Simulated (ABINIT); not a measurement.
AlN (F-43m), treated twice.

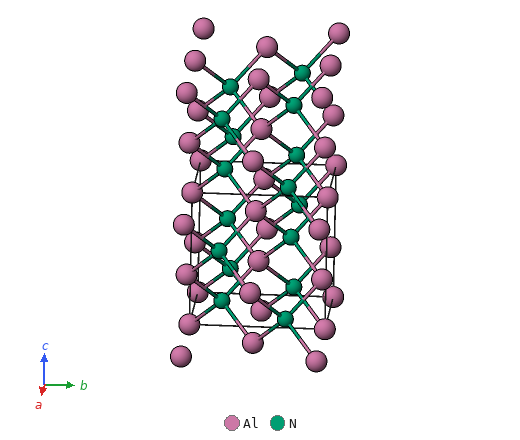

The structure (aluminium pink, nitrogen teal). Bonds to atoms that aren't drawn are left out. 2×1×2 conventional cells are drawn. Some periodic images of atoms are drawn too.

Symmetry: F-43m, No. 216, cubic system. Conventional cell: a = 4.368 Å, b = 4.368 Å, c = 4.368 Å, α = 90.00°, β = 90.00°, γ = 90.00°. Al has 4 N at 1.89 Å nearest. Nearest to N lie 4 Al at 1.89 Å. Farther neighbours and most contacts between anions are not listed.

```
Al N
1.0
     0.00000    2.18399    2.18399
     2.18399    0.00000    2.18399
     2.18399    2.18399    0.00000
Al N
1 1
Cartesian
  0.0000 0.0000 0.0000
  3.2760 3.2760 3.2760
```

The cell and positions are those that the Materials Project relaxed with its own functionals (PBE, PBE+U or r2SCAN), kept fixed. This is not the form that AlN usually takes at ambient conditions.

The first (ABINIT, G0W0 on LDA, norm-conserving files, 6×6×6 mesh, 104 bands, screening to 244.9 eV, Godby-Needs plasmon pole) moved the gap on the mesh from 3.26 eV to 4.75 eV.

**Question.** What gap does the second give (ABINIT, evGW0 on LDA, norm-conserving files, 6×6×6 mesh, 104 bands, screening to 244.9 eV, Godby-Needs plasmon pole, carried to self-consistency)?

5.02 eV, that is +0.27 eV from the first. Updating the levels in G widens the gap a little.

Measured cost of this study's runs, whether or not they are used above (ABINIT, LDA, AlN, 2 atoms, cutoff 36 Ha), all on 4 MPI ranks of Arm Neoverse V2, shared host:

| run | k-mesh | bands | screening cutoff | frequencies | runs | wall time |
| --- | --- | --- | --- | --- | --- | --- |
| SCF | 8×8×8 | – | – | – | 1 | 3.5 s |
| states at fixed density | 6×6×6 | 112 | – | – | 1 | 11 s |
| screening | 6×6×6 | 104 | 9 Ha | plasmon pole | 1 | 34 s |
| G0W0 self-energy | 6×6×6 | 104 | 9 Ha | plasmon pole | 1 | 13 s |
| evGW0 self-energy, one cycle | 6×6×6 | 104 | 9 Ha | plasmon pole | 3 | 8.6 min each |

Each time is that of one step. Some steps read the files of earlier runs, which need not all be listed here.

[Paths, hosts, dates, memory and timing lines, banners, echoed tables and standing remarks are left out of the program output.]

[Logs are printed without paths, hosts, clocks, repeated set-up lines and the standing remarks that a program may print on its own settings, such as how far it seeks lower states.]

[Runs of the session that timed out or met a known fault of the program may be left out.]

[Hosts, paths, dates, database ids (printed as entryN), source tags and the programs' standing remarks are cut or masked in the printed files.]

[G0W0 gaps are taken among the corrected bands and points alone; a level outside them can change the order at an edge.]

[Where the unnamed code stands beside ABINIT at settings called matched, ABINIT's density can come from a denser mesh and the files from another edition; pairs whose starting gaps differed by over 0.03 eV were left out, so agreement reads better than it is.]
